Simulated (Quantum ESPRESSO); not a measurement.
# Bands by layer and vacuum level of bilayer MgCl2, part 2 of 5

Wanted: the bands by layer, the work function or ionisation potential, and valence spectra of bilayer MgCl2.

Quantum ESPRESSO 7.5; DFT, PBEsol, plane waves, ultrasoft GBRV pseudopotentials, scalar-relativistic.

So far, gap on the k-mesh (eV): step 2 (the crystal that the slab is cut from) 4.77.

### 3. Relaxing the atoms

System of this step: MgCl2. The cell holds 6 atoms: 4 Cl and 2 Mg. Its edges and angles: a = 3.933 Å, b = 3.933 Å, c = 23.326 Å, α = 90.0°, β = 90.0°, γ = 90.0°. It derives from MgCl2. How the cell was made: sheets cut from a layered crystal; 2 sheets. Regions: L1, 1 atom (1 Cl); L2, 1 atom (1 Mg); L3, 1 atom (1 Cl); rest, 3 atoms (2 Cl and 1 Mg). Vacuum lies along c.

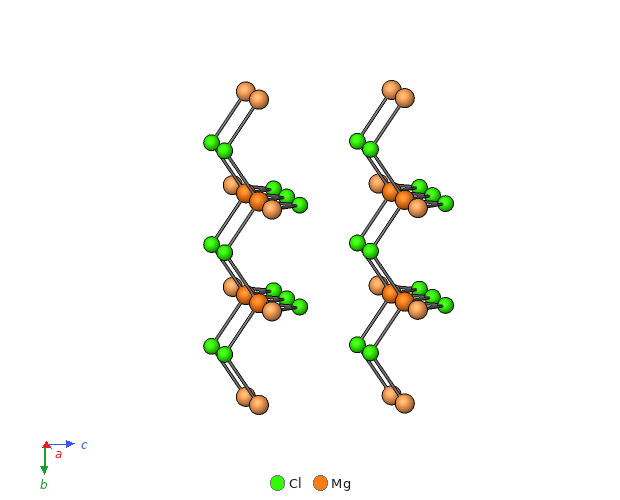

The cell of this step (chlorine green, magnesium orange). 2×2×1 cells are drawn. Some periodic images of atoms are drawn too.

The cut or typed positions aren't at rest, and spectra shift with geometry, so the relaxation comes first. A dispersion term is on, which sets the spacing of the sheets.

Input file relax.in:

```
&control
  calculation = 'relax'
  prefix = 'pes'
  outdir = './tmp'
  pseudo_dir = './pp'
  tprnfor = .true.
  nstep = 45
  forc_conv_thr = 0.00117
/
&system
  ibrav = 0
  nat = 6
  ntyp = 2
  ecutwfc = 40.0
  ecutrho = 200.0
  occupations = 'smearing'
  nbnd = 32
  smearing = 'fd'
  degauss = 0.00147
  vdw_corr = 'dft-d3'
  dftd3_version = 4
/
&electrons
  conv_thr = 3.6e-08
  mixing_beta = 0.3
  electron_maxstep = 120
  mixing_mode = 'local-TF'
/
&ions
/
ATOMIC_SPECIES
Cl 35.4500 cl_pbesol_v1.4.uspp.F.UPF
Mg 24.3050 mg_pbesol_v1.4.uspp.F.UPF
CELL_PARAMETERS angstrom
 3.933483000 0.000000000 0.000000000
 0.000000000 3.933483000 0.000000000
 0.000000000 0.000000000 23.326277905
ATOMIC_POSITIONS crystal
Cl 0.000000000 0.500000000 0.678474207
Mg 0.500000000 0.500000000 0.621415320
Cl 0.500000000 0.000000000 0.564356433
Cl 0.000000000 0.500000000 0.435643567
Mg 0.500000000 0.500000000 0.378584680
Cl 0.500000000 0.000000000 0.321525793
K_POINTS automatic
6 6 1 0 0 0
```

Run with:

```sh
> OMP_NUM_THREADS=1 mpirun -n 4 pw.x -nk 4 -in relax.in > relax.out
```

The program printed:

```text
[banner, memory and clock lines left out]
Program PWSCF v.7.5 starts

          URL

     Message from routine setup:
     using ibrav=0 with symmetry is DISCOURAGED, use correct ibrav instead

     G-vector sticks info

     bravais-lattice index     =            0
     lattice parameter (alat)  =       7.4332  a.u.
     unit-cell volume          =    2435.5475 (a.u.)^3
     number of atoms/cell      =            6
     number of atomic types    =            2
     number of electrons       =        48.00
     number of Kohn-Sham states=           32
     kinetic-energy cutoff     =      40.0000  Ry
     charge density cutoff     =     200.0000  Ry
     scf convergence threshold =      3.6E-08
     mixing beta               =       0.3000
     number of iterations used =            8  local-TF  mixing
     energy convergence thresh.=      1.0E-04
     force convergence thresh. =      1.2E-03
     Exchange-correlation= SLA  PW   PSX  PSC
                           (   1   4  10   8   0   0   0)
     nstep                     =           45

     celldm(1)=   7.433206  celldm(2)=   0.000000  celldm(3)=   0.000000
     celldm(4)=   0.000000  celldm(5)=   0.000000  celldm(6)=   0.000000

     crystal axes: (cart. coord. in units of alat)
               a(1) = (   1.000000   0.000000   0.000000 )
               a(2) = (   0.000000   1.000000   0.000000 )
               a(3) = (   0.000000   0.000000   5.930184 )

     reciprocal axes: (cart. coord. in units 2 pi/alat)
               b(1) = (  1.000000  0.000000  0.000000 )
               b(2) = (  0.000000  1.000000  0.000000 )
               b(3) = (  0.000000  0.000000  0.168629 )

     PseudoPot. # 1 for Cl read from file:
     ./pp/cl_pbesol_v1.4.uspp.F.UPF
     Pseudo is Ultrasoft + core correction, Zval =  7.0
     Generated by new atomic code, or converted to UPF format
     Using radial grid of  909 points,  6 beta functions with:
                l(1) =   0
                l(2) =   0
                l(3) =   1
                l(4) =   1
                l(5) =   2
                l(6) =   2
     Q(r) pseudized with  8 coefficients,  rinner =    1.300   1.300   1.300
                                                       1.300   1.300

     PseudoPot. # 2 for Mg read from file:
     ./pp/mg_pbesol_v1.4.uspp.F.UPF
     Pseudo is Ultrasoft, Zval = 10.0
     Generated by new atomic code, or converted to UPF format
     Using radial grid of  821 points,  7 beta functions with:
                l(1) =   0
                l(2) =   0
                l(3) =   0
                l(4) =   1
                l(5) =   1
                l(6) =   2
                l(7) =   2
     Q(r) pseudized with  8 coefficients,  rinner =    1.200   1.200   1.200
                                                       1.200   1.200

     atomic species   valence    mass     pseudopotential
     Cl                7.00    35.45000     Cl( 1.00)
     Mg               10.00    24.30500     Mg( 1.00)

      8 Sym. Ops. (no inversion) found

   Cartesian axes

     site n.     atom                  positions (alat units)
         1        Cl     tau(   1) = (   0.0000000   0.5000000   4.0234769  )
         2        Mg     tau(   2) = (   0.5000000   0.5000000   3.6851072  )
         3        Cl     tau(   3) = (   0.5000000   0.0000000   3.3467375  )
         4        Cl     tau(   4) = (   0.0000000   0.5000000   2.5834465  )
         5        Mg     tau(   5) = (   0.5000000   0.5000000   2.2450768  )
         6        Cl     tau(   6) = (   0.5000000   0.0000000   1.9067071  )

     DFT-D3 Dispersion Correction (3-body terms):
       Reference C6 values for interpolation:

         atom   Coordination number   C6
         Mg         0.000          1366.75
         Mg         0.963           902.54
         Mg         1.950           351.12
         Cl         0.000           184.69
         Cl         0.997           180.80

       Values used:

         atom   Coordination number  R0_AB[au]  C6      C8
         Cl         2.034            2.933    180.80   7543.50
         Mg         4.307            3.292    351.12  31436.69
         Cl         2.055            2.933    180.80   7543.50
         Cl         2.055            2.933    180.80   7543.50
         Mg         4.307            3.292    351.12  31436.69
         Cl         2.034            2.933    180.80   7543.50

         Molecular C6 ( Ry / a.u.^6 ) =      8078.26

     number of k points=    10  Fermi-Dirac smearing, width (Ry)=  0.0015
                       cart. coord. in units 2pi/alat
        k(    1) = (   0.0000000   0.0000000   0.0000000), wk =   0.0555556
        k(    2) = (   0.0000000   0.1666667   0.0000000), wk =   0.2222222
        k(    3) = (   0.0000000   0.3333333   0.0000000), wk =   0.2222222
        k(    4) = (   0.0000000  -0.5000000   0.0000000), wk =   0.1111111
        k(    5) = (   0.1666667   0.1666667   0.0000000), wk =   0.2222222
        k(    6) = (   0.1666667   0.3333333   0.0000000), wk =   0.4444444
        k(    7) = (   0.1666667  -0.5000000   0.0000000), wk =   0.2222222
        k(    8) = (   0.3333333   0.3333333   0.0000000), wk =   0.2222222
        k(    9) = (   0.3333333  -0.5000000   0.0000000), wk =   0.2222222
        k(   10) = (  -0.5000000  -0.5000000   0.0000000), wk =   0.0555556

     Dense  grid:   116283 G-vectors     FFT dimensions: (  36,  36, 200)

     Smooth grid:    83057 G-vectors     FFT dimensions: (  30,  30, 180)

     Initial potential from superposition of free atoms

     starting charge      47.3995, renormalised to      48.0000

     negative rho (up, down):  6.441E-02 0.000E+00
     Starting wfcs are   26 randomized atomic wfcs +    6 random wfcs

     per-process dynamical memory:    97.7 Mb

     Self-consistent Calculation

     iteration #  1     ecut=    40.00 Ry     beta= 0.30
     Davidson diagonalization with overlap
     ethr =  1.00E-02,  avg # of iterations =  7.1

     Threshold (ethr) on eigenvalues was too large:
     Diagonalizing with lowered threshold

     Davidson diagonalization with overlap
     ethr =  4.53E-04,  avg # of iterations =  4.3

     negative rho (up, down):  6.496E-02 0.000E+00

     total energy              =    -383.92067084 Ry
     estimated scf accuracy    <       0.21672209 Ry

     iteration #  2     ecut=    40.00 Ry     beta= 0.30
     Davidson diagonalization with overlap
     ethr =  4.52E-04,  avg # of iterations =  1.0

     negative rho (up, down):  6.571E-02 0.000E+00

     total energy              =    -383.84576126 Ry
     estimated scf accuracy    <       0.14242201 Ry

[...]
Threshold (ethr) on eigenvalues was too large:
     Diagonalizing with lowered threshold

[...]
[... cut ...]
dynamical memory:   109.7 Mb

     Self-consistent Calculation

[...]
End of self-consistent calculation

[...]
k = 0.0000-0.5000 0.0000 ( 10346 PWs)   bands (ev):

[...]
k = 0.1667 0.3333 0.0000 ( 10411 PWs)   bands (ev):

[...]
k = 0.1667-0.5000 0.0000 ( 10372 PWs)   bands (ev):

[...]
k = 0.3333 0.3333 0.0000 ( 10402 PWs)   bands (ev):

[...]
k = 0.3333-0.5000 0.0000 ( 10356 PWs)   bands (ev):

[...]
k =-0.5000-0.5000 0.0000 ( 10372 PWs)   bands (ev):

[...]
the Fermi energy is    -2.0016 ev

!    total energy              =    -383.86523603 Ry
[...]
smearing contrib. (-TS)   =       0.00000000 Ry
     internal energy E=F+TS    =    -383.86523603 Ry

     The total energy is F=E-TS. E is the sum of the following terms:
     one-electron contribution =   -1494.08179644 Ry
     hartree contribution      =     743.79976592 Ry
     xc contribution           =     -70.77136801 Ry
     ewald contribution        =     437.23796546 Ry
     DFT-D3 Dispersion         =      -0.04980296 Ry

     convergence has been achieved in  12 iterations

[...]
Forces acting on atoms (cartesian axes, Ry/au):

[...]
atom    4 type  1   force =     0.00000000    0.00000000    0.00261790
     atom    5 type  2   force =     0.00000000    0.00000000    0.00307698
     atom    6 type  1   force =     0.00000000    0.00000000   -0.00265965

     Total force =     0.006840     Total SCF correction =     0.000019
     Energy error            =      1.8E-04 Ry
     Gradient error          =      3.1E-03 Ry/Bohr

     number of scf cycles    =  14
     number of bfgs steps    =  13

     energy             old  =    -383.8650604856 Ry
     energy             new  =    -383.8652360333 Ry

     CASE: energy            _new < energy            _old

     new trust radius        =       0.0656959186 bohr
     new conv_thr            =       0.0000000006 Ry

ATOMIC_POSITIONS (crystal)
Cl               0.0000000000        0.5000000000        0.6726384319
Mg               0.5000000000        0.5000000000        0.6176019945
Cl               0.5000000000        0.0000000000        0.5620565565
Cl               0.0000000000        0.5000000000        0.4379434435
Mg               0.5000000000        0.5000000000        0.3823980055
Cl               0.5000000000        0.0000000000        0.3273615681

     XML data file
     NEW-OLD atomic charge density approx. for the potential

[...]
per-process dynamical memory:   109.7 Mb

     Self-consistent Calculation

[...]
total energy              =    -383.86549438 Ry
[...]
iteration #  6     ecut=    40.00 Ry     beta= 0.30
     Davidson diagonalization with overlap
     ethr =  1.99E-08,  avg # of iterations =  1.4

[...]
total energy              =    -383.86549528 Ry
     estimated scf accuracy    <       0.00000498 Ry

     iteration #  7     ecut=    40.00 Ry     beta= 0.30
     Davidson diagonalization with overlap
     ethr =  1.04E-08,  avg # of iterations =  2.0

     negative rho (up, down):  5.967E-02 0.000E+00

     total energy              =    -383.86549662 Ry
     estimated scf accuracy    <       0.00000041 Ry

     iteration #  8     ecut=    40.00 Ry     beta= 0.30
     Davidson diagonalization with overlap
     ethr =  8.49E-10,  avg # of iterations =  2.0

     negative rho (up, down):  5.972E-02 0.000E+00

     total energy              =    -383.86549797 Ry
     estimated scf accuracy    <       0.00000033 Ry

     iteration #  9     ecut=    40.00 Ry     beta= 0.30
     Davidson diagonalization with overlap
     ethr =  6.80E-10,  avg # of iterations =  2.7

     negative rho (up, down):  5.973E-02 0.000E+00

     total energy              =    -383.86549805 Ry
     estimated scf accuracy    <       0.00000012 Ry

     iteration # 10     ecut=    40.00 Ry     beta= 0.30
     Davidson diagonalization with overlap
     ethr =  2.40E-10,  avg # of iterations =  2.0

     negative rho (up, down):  5.973E-02 0.000E+00

     total energy              =    -383.86549804 Ry
     estimated scf accuracy    <       0.00000003 Ry

     iteration # 11     ecut=    40.00 Ry     beta= 0.30
     Davidson diagonalization with overlap
     ethr =  5.45E-11,  avg # of iterations =  2.7

     negative rho (up, down):  5.973E-02 0.000E+00

     total energy              =    -383.86549806 Ry
     estimated scf accuracy    <          8.5E-09 Ry

     iteration # 12     ecut=    40.00 Ry     beta= 0.30
     Davidson diagonalization with overlap
     ethr =  1.77E-11,  avg # of iterations =  1.5

     negative rho (up, down):  5.973E-02 0.000E+00

     total energy              =    -383.86549806 Ry
     estimated scf accuracy    <          2.6E-09 Ry

     iteration # 13     ecut=    40.00 Ry     beta= 0.30
     Davidson diagonalization with overlap
     ethr =  5.41E-12,  avg # of iterations =  2.0

     negative rho (up, down):  5.972E-02 0.000E+00

     End of self-consistent calculation

          k = 0.0000 0.0000 0.0000 ( 10465 PWs)   bands (ev):

[...]
k = 0.0000 0.1667 0.0000 ( 10475 PWs)   bands (ev):

[...]
k = 0.0000 0.3333 0.0000 ( 10395 PWs)   bands (ev):

[...]
k = 0.0000-0.5000 0.0000 ( 10346 PWs)   bands (ev):

[...]
k = 0.1667 0.1667 0.0000 ( 10447 PWs)   bands (ev):

[...]
k = 0.1667 0.3333 0.0000 ( 10411 PWs)   bands (ev):

[...]
k = 0.1667-0.5000 0.0000 ( 10372 PWs)   bands (ev):

[...]
k = 0.3333 0.3333 0.0000 ( 10402 PWs)   bands (ev):

[...]
k = 0.3333-0.5000 0.0000 ( 10356 PWs)   bands (ev):

   -77.3037 -77.3037 -44.2859 -44.2859 -44.2605 -44.2602 -44.2600 -44.2596
   -16.9272 -16.9116 -16.8941 -16.8786  -7.1405  -7.0727  -6.1393  -5.9740
    -5.7289  -5.6856  -5.1843  -5.1737  -5.1623  -5.1224  -4.6550  -4.5543
     2.8417   2.8943   3.2918   3.3587   4.1148   4.2540   5.2938   5.4562

          k =-0.5000-0.5000 0.0000 ( 10372 PWs)   bands (ev):

   -77.3037 -77.3037 -44.2858 -44.2858 -44.2605 -44.2605 -44.2601 -44.2601
   -16.8896 -16.8896 -16.8565 -16.8565  -7.2646  -7.1475  -6.1694  -5.9904
    -5.7029  -5.5650  -5.2629  -5.2629  -5.2026  -5.2026  -4.8135  -4.6104
     2.5258   2.5258   3.0327   3.0327   3.9303   4.4339   5.1276   5.6303

     the Fermi energy is    -1.9823 ev

!    total energy              =    -383.86549806 Ry
     estimated scf accuracy    <          1.6E-10 Ry
     smearing contrib. (-TS)   =       0.00000000 Ry
     internal energy E=F+TS    =    -383.86549806 Ry

     The total energy is F=E-TS. E is the sum of the following terms:
     one-electron contribution =   -1510.79140681 Ry
     hartree contribution      =     752.16553655 Ry
     xc contribution           =     -70.77582171 Ry
     ewald contribution        =     445.58633540 Ry
     DFT-D3 Dispersion         =      -0.05014149 Ry

     convergence has been achieved in  13 iterations

     negative rho (up, down):  5.972E-02 0.000E+00

     Forces acting on atoms (cartesian axes, Ry/au):

     atom    1 type  1   force =     0.00000000    0.00000000    0.00368611
     atom    2 type  2   force =     0.00000000    0.00000000   -0.00397968
     atom    3 type  1   force =     0.00000000    0.00000000   -0.00274773
     atom    4 type  1   force =     0.00000000    0.00000000    0.00274773
     atom    5 type  2   force =     0.00000000    0.00000000    0.00397968
     atom    6 type  1   f
```

Run time: 9.9 min. Hardware: 4 MPI ranks of Arm Neoverse V2, shared host.

Step by step:

```tsv
step	energy less that of the first step (eV)	largest force (eV/Å)
1	0.0000	0.1415
2	-0.0013	0.1321
3	-0.0025	0.1195
4	-0.0040	0.1019
5	-0.0056	0.0758
6	-0.0070	0.0370
7	-0.0072	0.0442
8	-0.0074	0.0494
9	-0.0076	0.0527
10	-0.0080	0.0558
11	-0.0087	0.0587
12	-0.0097	0.0615
13	-0.0113	0.0644
14	-0.0137	0.0791
15	-0.0173	0.1023
16	-0.0225	0.1315
17	-0.0292	0.1736
18	-0.0357	0.2247
19	-0.0386	0.2151
20	-0.0442	0.1394
21	-0.0480	0.0208
22	-0.0482	0.0020
```

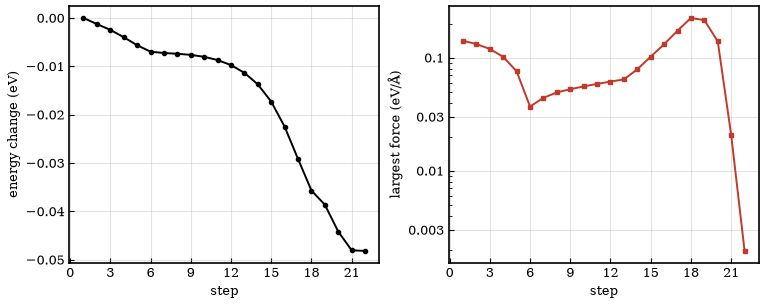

Energy and largest force along the relaxation.

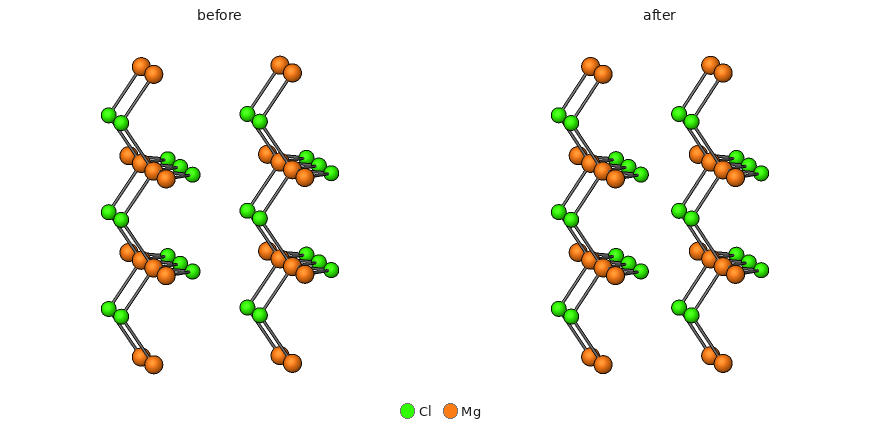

The structure before and after the relaxation, drawn at the same scale.

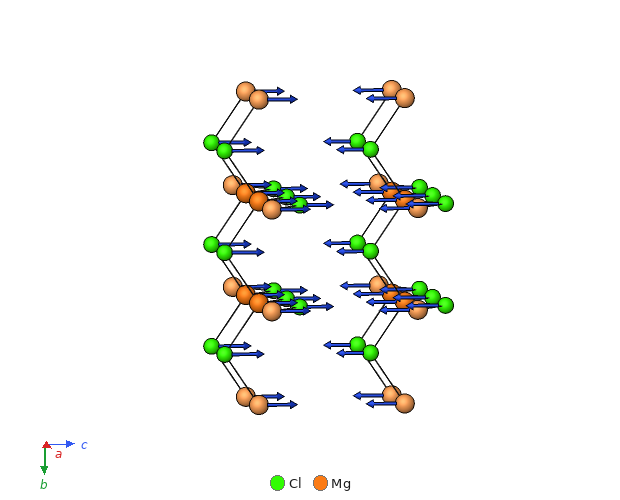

Displacements in the relaxation, exaggerated; the longest in the cell stands for 0.41 Å. 2×2×1 cells are drawn. Some periodic images of atoms are drawn too.

The atoms that moved most (Å):

```tsv
atom	dx	dy	dz	length
Cl6	0.000	0.000	0.410	0.410
Cl1	0.000	0.000	-0.410	0.410
Mg2	0.000	0.000	-0.381	0.381
Mg5	0.000	0.000	0.381	0.381
Cl4	0.000	0.000	0.340	0.340
Cl3	0.000	0.000	-0.340	0.340
```

Final coordinates:

```xyz
6
Lattice="3.9335 0.0000 0.0000 0.0000 3.9335 0.0000 0.0000 0.0000 23.3263" Properties=species:S:1:pos:R:3
Cl    0.0000    1.9667   15.4165
Mg    1.9667    1.9667   14.1147
Cl    1.9667    0.0000   12.8244
Cl    0.0000    1.9667   10.5019
Mg    1.9667    1.9667    9.2116
Cl    1.9667    0.0000    7.9098
```

Numbers from this step:

| Quantity | Value |
| --- | --- |
| free energy | -5222.7870 eV |
| Fermi energy | -1.993 eV |
| gap on the k-mesh | 5.040 eV |

The relaxation ends 8.0 meV an atom lower, with a largest force of 0.0020 eV/Å.

(Part 2 of 5 ends here.)

[Logs are printed without paths, hosts, clocks, repeated set-up lines and the standing remarks that a program may print on its own settings, such as how far it seeks lower states.]

[Hosts, paths, dates, database ids (printed as entryN), source tags and the programs' standing remarks are cut or masked in the printed files.]

[Maps of the electrostatic potential energy from the unnamed code leave out the sawtooth potential of an applied field or a dipole correction, so their vacuum need not be flat; work functions include it.]
